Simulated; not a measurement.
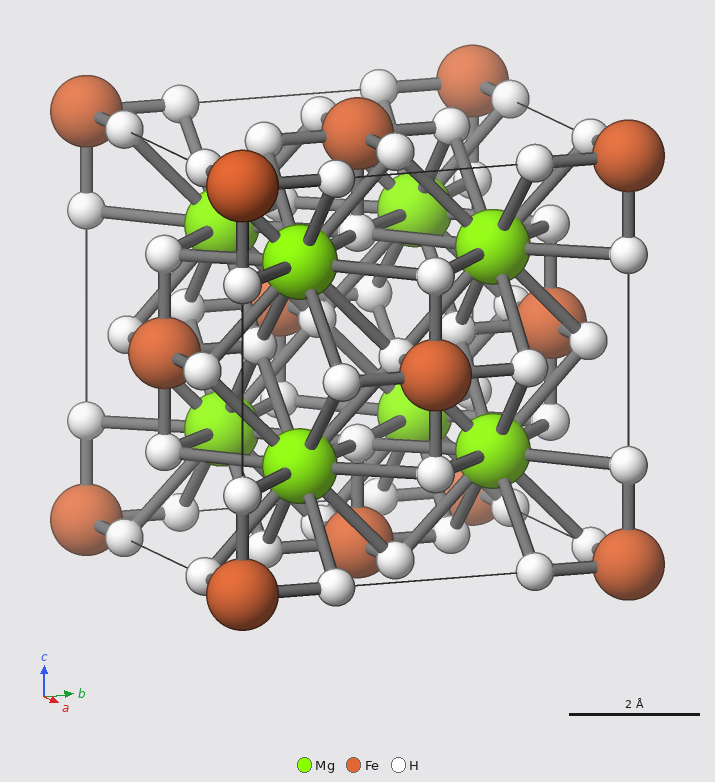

**Figure 1.** The starting structure (ball-and-stick view of the cell 4 times as large as that of the calculation, set on its symmetry axes, seen slightly off an axis).

**Geometry relaxation of Mg2FeH6 (part 1 of 2)**

System: Mg2FeH6 (9 atoms in the cell).
Method: DFT PBEsol, scalar-relativistic, plane waves, PAW, no spin polarisation.

The structure derives from an entry of the Crystallography Open Database.

### Output
```
Engine: dft, x86_64-unknown-linux-gnu
Pseudopotentials: kind: paw
Pseudopotential: Mg, paw, valence charge 10, recommended cutoff 420 eV (normal), Mg.paw
Pseudopotential: Fe, paw, valence charge 16, recommended cutoff 420 eV (normal), Fe.paw
Pseudopotential: H, paw, valence charge 1, recommended cutoff 420 eV (normal), H.paw
Functional definition: PBEsol
  exchange = pbesol_x
  correlation = pbesol_c
Crystal: 9 atoms, lattice volume = 66.462 Å³
Basis set: ecut = 420 eV, 1291 PW (Γ), exchange–correlation on 64×64×64 points (8 copies of the dense FFT grid, shifted against one another)
Bands: 30, of which v1, the nominal top of the filled ones, is band 21 counted from 1 (20 counted from 0)
Symmetry: 48 space group operations
Space group: Fm-3m (ITA 225), of the structure as read, at distance tolerance 4.1e-5 Å
k-points: 29 of 512
Non-local potential: Mg, projectors of the file, l = 0: 3, l = 1: 2, l = 2: 1
Non-local potential: Fe, projectors of the file, l = 0: 3, l = 1: 2, l = 2: 3, l = 3: 1
Non-local potential: H, projectors of the file, l = 0: 2, l = 1: 1
PAW form: soft (Blöchl's): semilocal exchange-correlation on the pseudo side does not see the compensation charge
PAW frozen core: Mg, regenerated for the run's functional, and the local potential with it (the file was generated under x = pbe(κ = 0.804, μ = 0.2195149727645171), c = pbe(β = 0.06672455060314922))
PAW frozen core: Fe, regenerated for the run's functional, and the local potential with it (the file was generated under x = pbe(κ = 0.804, μ = 0.2195149727645171), c = pbe(β = 0.06672455060314922))
PAW one-centre angular grid: Mg, 110 points (default); XC on 64 Gauss nodes
PAW one-centre angular grid: Fe, 590 points (default); XC on 64 Gauss nodes
PAW one-centre angular grid: H, 110 points (default); XC on 64 Gauss nodes
Initial density: superposition of atomic densities (neutral atoms: chi_scale 0, normalization atom), corrected by the library's trained network
Initial wavefunctions: pseudopotential atomic-orbital guess
Functional: x = pbesol(κ = 0.804, μ = 0.12345679012345678), c = pbesol(β = 0.046)
SCF iter   1: F=—  HF=-8370.044781 eV  |F-HF|=—  |Δ(HF+E_count)|=         —  Δρ=1.07e-2  dr2=7.96e-2  ethr=1.77e-3  ⟨swp⟩=5.9  Hψ=3644  notcnv=0
preconditioner: auto → none  [insulator: Δε(μ)=1.844 eV  Ē_g=9.682 eV  σ=0.020 eV  W_gap=1.00  n_scr=14 (ndim 8)  ℏωp=19.3 eV  f_vac=0.003  D(μ)=0.00/eV (n_scr^D=0)  ε∞_Penn≈5.0]
SCF iter   2: F=—  HF=-8370.028546 eV  |F-HF|=—  |Δ(HF+E_count)|=   1.62e-2  Δρ=5.41e-3  dr2=1.84e-2  ethr=1.89e-4  ⟨swp⟩=2.0  Hψ=1273  notcnv=0  defer=86
SCF iter   3: F=—  HF=-8370.024860 eV  |F-HF|=—  |Δ(HF+E_count)|=   3.69e-3  Δρ=5.89e-4  dr2=8.37e-5  ethr=4.39e-5  ⟨swp⟩=2.0  Hψ=1189  notcnv=0  defer=90
SCF iter   4: F=—  HF=-8370.024842 eV  |F-HF|=—  |Δ(HF+E_count)|=   1.82e-5  Δρ=1.12e-4  dr2=3.18e-6  ethr=1.99e-7  ⟨swp⟩=2.0  Hψ=1392  notcnv=0  defer=90
iter 5 did not close the SCF: its close was put off for the readings that it lacked (scf_convergence_deferred on its scf_iter line)
SCF iter   5: F=-8370.024843 eV  HF=-8370.024843 eV  |F-HF|=3.07e-8  |Δ(HF+E_count)|=   1.09e-6  Δρ=1.50e-5  dr2=4.20e-8  ethr=7.57e-9  ⟨swp⟩=2.0  Hψ=1026  notcnv=0  defer=90
SCF iter   6: F=-8370.024843 eV  HF=-8370.024843 eV  |F-HF|=1.56e-9  |Δ(HF+E_count)|=   4.03e-8  Δρ=2.10e-6  dr2=8.87e-10  ethr=1.00e-10  ⟨swp⟩=6.2  Hψ=3575  notcnv=0
SCF 1 converged in 6 iterations: F = -8370.024843 eV  dr2 = 8.87e-10
  greatest PAW one-centre occupation: 1.000 electrons in one spin orbital (limit 2), on the Fe atom at site 2 (counted from 0), in its partial waves of l = 0
relax step   1: F+E_penalty+E_count = -8370.02484291 eV  Δ(F+E_penalty+E_count) = +0.000e0 eV  max|allowed force component| = 1.685e-4 eV/Å  Δτ_max = 0.0000 Å  P = -3.117 GPa  Ω = 66.462 Å³  (6 SCF iters, dr2 threshold 1.00e-7 eV, accepted)
Crystal: 9 atoms, lattice volume = 62.481 Å³
Basis set: ecut = 420 eV, 1243 PW (Γ), exchange–correlation on 64×64×64 points (8 copies of the dense FFT grid, shifted against one another)
Initial density: handed on by an earlier stage of this run
Initial wavefunctions: those handed on with the density
iter 1 solved again at ethr=2.76e-4 eV; its pass at ethr=3.10e-3 eV (dr2=1.16e-1 eV) is discarded
SCF iter   1: F=—  HF=-8370.059100 eV  |F-HF|=—  |Δ(HF+E_count)|=         —  Δρ=1.51e-2  dr2=1.17e-1  ethr=2.76e-4  ⟨swp⟩=1.3  Hψ=4270  notcnv=0
preconditioner: auto → none  [insulator: Δε(μ)=1.768 eV  Ē_g=10.019 eV  σ=0.020 eV  W_gap=1.00  n_scr=14 (ndim 8)  ℏωp=19.9 eV  f_vac=0.000  D(μ)=0.00/eV (n_scr^D=0)  ε∞_Penn≈5.0]
SCF iter   2: F=—  HF=-8370.047555 eV  |F-HF|=—  |Δ(HF+E_count)|=   1.15e-2  Δρ=5.14e-3  dr2=1.46e-2  ethr=2.76e-4  ⟨swp⟩=2.0  Hψ=1119  notcnv=0
SCF iter   3: F=—  HF=-8370.046004 eV  |F-HF|=—  |Δ(HF+E_count)|=   1.55e-3  Δρ=7.05e-4  dr2=2.12e-4  ethr=3.48e-5  ⟨swp⟩=2.3  Hψ=1135  notcnv=0
SCF iter   4: F=—  HF=-8370.045990 eV  |F-HF|=—  |Δ(HF+E_count)|=   1.35e-5  Δρ=1.86e-4  dr2=1.18e-5  ethr=5.05e-7  ⟨swp⟩=2.0  Hψ=1064  notcnv=0
iter 5 did not close the SCF: its close was put off for the readings that it lacked (scf_convergence_deferred on its scf_iter line)
SCF iter   5: F=-8370.045991 eV  HF=-8370.045991 eV  |F-HF|=2.09e-8  |Δ(HF+E_count)|=   7.84e-7  Δρ=1.03e-5  dr2=4.44e-8  ethr=2.80e-8  ⟨swp⟩=1.4  Hψ=902  notcnv=0
SCF iter   6: F=-8370.045991 eV  HF=-8370.045991 eV  |F-HF|=3.30e-9  |Δ(HF+E_count)|=   1.28e-8  Δρ=3.20e-6  dr2=3.56e-9  ethr=1.06e-10  ⟨swp⟩=2.3  Hψ=2924  notcnv=0
SCF 2 converged in 6 iterations: F = -8370.045991 eV  dr2 = 3.56e-9
relax step   2: F+E_penalty+E_count = -8370.04599093 eV  Δ(F+E_penalty+E_count) = -2.115e-2 eV  max|allowed force component| = 1.010e-1 eV/Å  Δτ_max = 0.0312 Å  P = +1.342 GPa  Ω = 62.481 Å³  energy of the carried Pulay correction = +5.492e-3 eV  (6 SCF iters, dr2 threshold 9.00e-7 eV, accepted)
Crystal: 9 atoms, lattice volume = 63.951 Å³
iter 1 solved again at ethr=6.36e-5 eV; its pass at ethr=3.10e-3 eV (dr2=2.67e-2 eV) is discarded
SCF iter   1: F=—  HF=-8370.056885 eV  |F-HF|=—  |Δ(HF+E_count)|=         —  Δρ=6.81e-3  dr2=2.69e-2  ethr=6.36e-5  ⟨swp⟩=1.9  Hψ=3985  notcnv=0
preconditioner: auto → none  [insulator: Δε(μ)=1.811 eV  Ē_g=9.910 eV  σ=0.020 eV  W_gap=1.00  n_scr=14 (ndim 8)  ℏωp=19.7 eV  f_vac=0.003  D(μ)=0.00/eV (n_scr^D=0)  ε∞_Penn≈5.0]
SCF iter   2: F=—  HF=-8370.054624 eV  |F-HF|=—  |Δ(HF+E_count)|=   2.26e-3  Δρ=2.39e-3  dr2=3.57e-3  ethr=6.36e-5  ⟨swp⟩=2.0  Hψ=1113  notcnv=0
SCF iter   3: F=—  HF=-8370.054287 eV  |F-HF|=—  |Δ(HF+E_count)|=   3.37e-4  Δρ=2.83e-4  dr2=3.61e-5  ethr=8.51e-6  ⟨swp⟩=1.9  Hψ=907  notcnv=0
SCF iter   4: F=—  HF=-8370.054291 eV  |F-HF|=—  |Δ(HF+E_count)|=   4.10e-6  Δρ=7.44e-5  dr2=1.94e-6  ethr=8.60e-8  ⟨swp⟩=2.0  Hψ=1068  notcnv=0
iter 5 did not close the SCF: its close was put off for the readings that it lacked (scf_convergence_deferred on its scf_iter line)
SCF iter   5: F=-8370.054292 eV  HF=-8370.054292 eV  |F-HF|=2.42e-9  |Δ(HF+E_count)|=   1.22e-7  Δρ=4.62e-6  dr2=7.13e-9  ethr=4.62e-9  ⟨swp⟩=1.3  Hψ=892  notcnv=0
SCF iter   6: F=-8370.054292 eV  HF=-8370.054292 eV  |F-HF|=3.67e-10  |Δ(HF+E_count)|=   4.66e-9  Δρ=1.27e-6  dr2=5.51e-10  ethr=1.70e-11  ⟨swp⟩=1.6  Hψ=2660  notcnv=0
SCF 3 converged in 6 iterations: F = -8370.054292 eV  dr2 = 5.51e-10
relax step   3: F+E_penalty+E_count = -8370.05429155 eV  Δ(F+E_penalty+E_count) = -8.301e-3 eV  max|allowed force component| = 8.201e-3 eV/Å  Δτ_max = 0.0158 Å  P = -0.159 GPa  Ω = 63.951 Å³  energy of the carried Pulay correction = +3.426e-3 eV  (6 SCF iters, dr2 threshold 9.00e-7 eV, accepted)
Crystal: 9 atoms, lattice volume = 63.881 Å³
iter 1 solved again at ethr=3.35e-8 eV; its pass at ethr=3.10e-3 eV (dr2=1.41e-5 eV) is discarded
SCF iter   1: F=—  HF=-8370.054437 eV  |F-HF|=—  |Δ(HF+E_count)|=         —  Δρ=1.83e-4  dr2=1.48e-5  ethr=3.35e-8  ⟨swp⟩=2.0  Hψ=3799  notcnv=0
preconditioner: auto → none  [insulator: Δε(μ)=1.796 eV  Ē_g=9.909 eV  σ=0.020 eV  W_gap=1.00  n_scr=14 (ndim 8)  ℏωp=19.7 eV  f_vac=0.001  D(μ)=0.00/eV (n_scr^D=0)  ε∞_Penn≈5.0]
SCF iter   2: F=—  HF=-8370.054428 eV  |F-HF|=—  |Δ(HF+E_count)|=   9.22e-6  Δρ=5.37e-5  dr2=1.23e-6  ethr=3.35e-8  ⟨swp⟩=2.0  Hψ=1024  notcnv=0
SCF iter   3: F=—  HF=-8370.054428 eV  |F-HF|=—  |Δ(HF+E_count)|=   3.05e-7  Δρ=1.30e-5  dr2=6.81e-8  ethr=2.94e-9  ⟨swp⟩=2.2  Hψ=1008  notcnv=0
iter 4 did not close the SCF: its close was put off for the readings that it lacked (scf_convergence_deferred on its scf_iter line)
SCF iter   4: F=-8370.054428 eV  HF=-8370.054428 eV  |F-HF|=8.48e-10  |Δ(HF+E_count)|=   2.38e-9  Δρ=2.92e-6  dr2=3.06e-9  ethr=1.62e-10  ⟨swp⟩=2.0  Hψ=1128  notcnv=0
iter 5 did not close the SCF: its close was put off for the readings that it lacked (scf_convergence_deferred on its scf_iter line)
SCF iter   5: F=-8370.054428 eV  HF=-8370.054428 eV  |F-HF|=5.46e-12  |Δ(HF+E_count)|=  2.89e-10  Δρ=1.82e-7  dr2=1.27e-11  ethr=7.28e-12  ⟨swp⟩=1.1  Hψ=875  notcnv=0
SCF iter   6: F=-8370.054428 eV  HF=-8370.054428 eV  |F-HF|=0.00e0  |Δ(HF+E_count)|=  3.64e-12  Δρ=1.75e-8  dr2=9.05e-14  ethr=1.00e-12  ⟨swp⟩=1.0  Hψ=1856  notcnv=0
SCF 4 converged in 6 iterations: F = -8370.054428 eV  dr2 = 9.05e-14
relax step   4: F+E_penalty+E_count = -8370.05442793 eV  Δ(F+E_penalty+E_count) = -1.364e-4 eV  max|allowed force component| = 4.171e-3 eV/Å  Δτ_max = 0.0001 Å  P = -0.045 GPa  Ω = 63.881 Å³  energy of the carried Pulay correction = +3.522e-3 eV  (6 SCF iters, dr2 threshold 6.33e-8 eV, accepted)
Basis set: ecut = 420 eV, 1243 PW (Γ), exchange–correlation on 60×60×60 points (8 copies of the dense FFT grid, shifted against one another)
Initial wavefunctions: pseudopotential atomic-orbital guess (no wavefunctions were taken with the density)
iter 1 solved again at ethr=1.10e-7 eV; its pass at ethr=3.10e-3 eV (dr2=4.63e-5 eV) is discarded
SCF iter   1: F=—  HF=-8370.051289 eV  |F-HF|=—  |Δ(HF+E_count)|=         —  Δρ=1.46e-4  dr2=2.89e-6  ethr=1.10e-7  ⟨swp⟩=3.0  Hψ=5757  notcnv=0
preconditioner: auto → none  [insulator: Δε(μ)=1.796 eV  Ē_g=9.909 eV  σ=0.020 eV  W_gap=1.00  n_scr=14 (ndim 8)  ℏωp=19.7 eV  f_vac=0.002  D(μ)=0.00/eV (n_scr^D=0)  ε∞_Penn≈5.0]
SCF iter   2: F=—  HF=-8370.051276 eV  |F-HF|=—  |Δ(HF+E_count)|=   1.32e-5  Δρ=7.75e-5  dr2=8.86e-7  ethr=6.88e-9  ⟨swp⟩=1.1  Hψ=893  notcnv=0
SCF iter   3: F=—  HF=-8370.051277 eV  |F-HF|=—  |Δ(HF+E_count)|=   1.09e-6  Δρ=6.63e-6  dr2=1.49e-8  ethr=2.11e-9  ⟨swp⟩=2.0  Hψ=1064  notcnv=0
iter 4 did not close the SCF: its close was put off for the readings that it lacked (scf_convergence_deferred on its scf_iter line)
SCF iter   4: F=-8370.051277 eV  HF=-8370.051277 eV  |F-HF|=2.35e-10  |Δ(HF+E_count)|=   4.83e-9  Δρ=9.50e-7  dr2=8.15e-11  ethr=3.55e-11  ⟨swp⟩=2.0  Hψ=1398  notcnv=0
iter 5 did not close the SCF: its close was put off for the readings that it lacked (scf_convergence_deferred on its scf_iter line)
SCF iter   5: F=-8370.051277 eV  HF=-8370.051277 eV  |F-HF|=1.82e-12  |Δ(HF+E_count)|=  2.55e-10  Δρ=1.38e-7  dr2=2.35e-12  ethr=1.00e-12  ⟨swp⟩=1.0  Hψ=870  notcnv=0
SCF iter   6: F=-8370.051277 eV  HF=-8370.051277 eV  |F-HF|=3.64e-12  |Δ(HF+E_count)|=  3.64e-12  Δρ=1.17e-8  dr2=3.24e-14  ethr=1.00e-12  ⟨swp⟩=2.2  Hψ=2493  notcnv=0
SCF 5 converged in 6 iterations: F = -8370.051277 eV  dr2 = 3.24e-14
relax step   5: F+E_penalty+E_count = -8370.05127722 eV  Δ(F+E_penalty+E_count) = +3.151e-3 eV  max|allowed force component| = 4.007e-3 eV/Å  Δτ_max = 0.0000 Å  P = -0.090 GPa  Ω = 63.881 Å³  stress off target by 9.02e-2 GPa  SCF on the basis re-selected at this cell (its energy is not comparable with the rows above)  (6 SCF iters)
basis re-selected at this cell: Δ(F+E_penalty+E_count) = +3.151e-3 eV, ΔP = -0.045 GPa vs the last step (what re-selecting the basis moved, of the pressure what is left beyond the Pulay correction that the steps carried, after the strain that the cell walked since its last selection, with what the two solves' SCF thresholds leave and, on support functions, any second-order correction that the steps lacked; it is no measure of the basis error at this ecutwfc). The dense FFT grid was sized anew with the basis: this SCF ran on 30×30×30 points, the steps before it on 32×32×32, so part of this shift can come from that change (see relax.cell in the input reference). This SCF's stress stands 9.02e-2 GPa from its target on what of the cell is left free (relax.cell.stress_tol is 5.00e-2 GPa) and its largest allowed force component is 4.01e-3 eV/Å (relax.f_tol is 5.00e-3 eV/Å): not within both, so this SCF does not close the relaxation
Crystal: 9 atoms, lattice volume = 63.830 Å³
iter 1 solved again at ethr=1.58e-8 eV; its pass at ethr=3.10e-3 eV (dr2=6.64e-6 eV) is discarded
SCF iter   1: F=—  HF=-8370.051383 eV  |F-HF|=—  |Δ(HF+E_count)|=         —  Δρ=1.24e-4  dr2=6.97e-6  ethr=1.58e-8  ⟨swp⟩=2.0  Hψ=3710  notcnv=0
preconditioner: auto → none  [insulator: Δε(μ)=1.798 eV  Ē_g=9.915 eV  σ=0.020 eV  W_gap=1.00  n_scr=14 (ndim 8)  ℏωp=19.7 eV  f_vac=0.002  D(μ)=0.00/eV (n_scr^D=0)  ε∞_Penn≈5.0]
SCF iter   2: F=—  HF=-8370.051364 eV  |F-HF|=—  |Δ(HF+E_count)|=   1.87e-5  Δρ=3.75e-5  dr2=6.32e-7  ethr=1.58e-8  ⟨swp⟩=2.0  Hψ=1081  notcnv=0
SCF iter   3: F=—  HF=-8370.051364 eV  |F-HF|=—  |Δ(HF+E_count)|=   1.85e-7  Δρ=9.40e-6  dr2=3.81e-8  ethr=1.51e-9  ⟨swp⟩=2.0  Hψ=1005  notcnv=0
iter 4 did not close the SCF: its close was put off for the readings that it lacked (scf_convergence_deferred on its scf_iter line)
SCF iter   4: F=-8370.051364 eV  HF=-8370.051364 eV  |F-HF|=4.38e-10  |Δ(HF+E_count)|=   1.71e-9  Δρ=2.16e-6  dr2=1.69e-9  ethr=9.07e-11  ⟨swp⟩=2.0  Hψ=1122  notcnv=0
iter 5 did not close the SCF: its close was put off for the readings that it lacked (scf_convergence_deferred on its scf_iter line)
SCF iter   5: F=-8370.051364 eV  HF=-8370.051364 eV  |F-HF|=1.82e-12  |Δ(HF+E_count)|=  2.16e-10  Δρ=1.16e-7  dr2=4.97e-12  ethr=4.03e-12  ⟨swp⟩=1.1  Hψ=874  notcnv=0
SCF iter   6: F=-8370.051364 eV  HF=-8370.051364 eV  |F-HF|=0.00e0  |Δ(HF+E_count)|=  1.82e-12  Δρ=1.27e-8  dr2=4.84e-14  ethr=1.00e-12  ⟨swp⟩=1.1  Hψ=1859  notcnv=0
SCF 6 converged in 6 iterations: F = -8370.051364 eV  dr2 = 4.84e-14
relax step   6: F+E_penalty+E_count = -8370.05136425 eV  Δ(F+E_penalty+E_count) = -8.703e-5 eV  max|allowed force component| = 2.212e-5 eV/Å  Δτ_max = 0.0000 Å  P = +0.000 GPa  Ω = 63.830 Å³  energy of the carried Pulay correction = +7.271e-5 eV  (6 SCF iters, dr2 threshold 2.03e-8 eV, accepted)
iter 1 solved again at ethr=7.98e-8 eV; its pass at ethr=3.10e-3 eV (dr2=3.35e-5 eV) is discarded
SCF iter   1: F=—  HF=-8370.051330 eV  |F-HF|=—  |Δ(HF+E_count)|=         —  Δρ=3.64e-6  dr2=4.34e-9  ethr=7.98e-8  ⟨swp⟩=3.0  Hψ=5766  notcnv=0
eigensolver tolerance schedule: the retry pair's looser diagonalisation over-reported the residual by 7726.39 of it (diagonalisation noise at 0.25 of the residual, at the tolerance the schedule requests for it); recorded, not acted on — ethr = c·dr2/N_el stays at c = 1.0e-1
preconditioner: auto → none  [insulator: Δε(μ)=1.797 eV  Ē_g=9.915 eV  σ=0.020 eV  W_gap=1.00  n_scr=14 (ndim 8)  ℏωp=19.7 eV  f_vac=0.002  D(μ)=0.00/eV (n_scr^D=0)  ε∞_Penn≈5.0]
SCF iter   2: F=—  HF=-8370.051307 eV  |F-HF|=—  |Δ(HF+E_count)|=   2.28e-5  Δρ=1.23e-6  dr2=2.93e-10  ethr=1.03e-11  ⟨swp⟩=3.1  Hψ=1707  notcnv=0
iter 3 did not close the SCF: its close was put off for the readings that it lacked (scf_convergence_deferred on its scf_iter line)
SCF iter   3: F=-8370.051307 eV  HF=-8370.051307 eV  |F-HF|=6.18e-11  |Δ(HF+E_count)|=  2.93e-10  Δρ=5.66e-7  dr2=4.29e-11  ethr=1.00e-12  ⟨swp⟩=1.0  Hψ=870  notcnv=0
iter 4 did not close the SCF: its close was put off for the readings that it lacked (scf_convergence_deferred on its scf_iter line)
SCF iter   4: F=-8370.051307 eV  HF=-8370.051307 eV  |F-HF|=1.82e-12  |Δ(HF+E_count)|=  8.91e-11  Δρ=3.39e-8  dr2=9.72e-13  ethr=1.00e-12  ⟨swp⟩=1.0  Hψ=870  notcnv=0
iter 5 did not close the SCF: its close was put off for the readings that it lacked (scf_convergence_deferred on its scf_iter line)
SCF iter   5: F=-8370.051307 eV  HF=-8370.051307 eV  |F-HF|=1.82e-12  |Δ(HF+E_count)|=  1.82e-12  Δρ=2.83e-8  dr2=4.80e-13  ethr=1.00e-12  ⟨swp⟩=1.0  Hψ=870  notcnv=0
iter 6 did not close the SCF: its close was put off for the readings that it lacked (scf_convergence_deferred on its scf_iter line)
SCF iter   6: F=-8370.051307 eV  HF=-8370.051307 eV  |F-HF|=0.00e0  |Δ(HF+E_count)|=  1.82e-12  Δρ=8.68e-9  dr2=5.13e-14  ethr=1.00e-12  ⟨swp⟩=1.0  Hψ=870  notcnv=0
SCF iter   7: F=-8370.051307 eV  HF=-8370.051307 eV  |F-HF|=0.00e0  |Δ(HF+E_count)|=    0.00e0  Δρ=3.70e-9  dr2=8.49e-15  ethr=1.00e-12  ⟨swp⟩=1.0  Hψ=1857  notcnv=0
SCF 7 converged in 7 iterations: F = -8370.051307 eV  dr2 = 8.49e-15
relax step   7: F+E_penalty+E_count = -8370.05130733 eV  Δ(F+E_penalty+E_count) = +5.692e-5 eV  max|allowed force component| = 1.843e-5 eV/Å  Δτ_max = 0.0000 Å  P = -0.001 GPa  Ω = 63.830 Å³  stress off target by 5.63e-4 GPa  SCF on the basis re-selected at this cell (its energy is not comparable with the rows above)  (7 SCF iters)
```

The PBEsol cell relaxation behind this (9 atoms in its input) took 28 s of wall time on 2 threads of Intel Xeon at 2.5 GHz (Skylake/Cascade Lake), with a peak memory of 0.41 GiB. Launch command: `dft run input.yaml --threads 2 --pin off --max-ram 5120MiB --backend cpu --events-out ev --progress --plain --runs-dir out`. The host was shared, and the program was a development build.
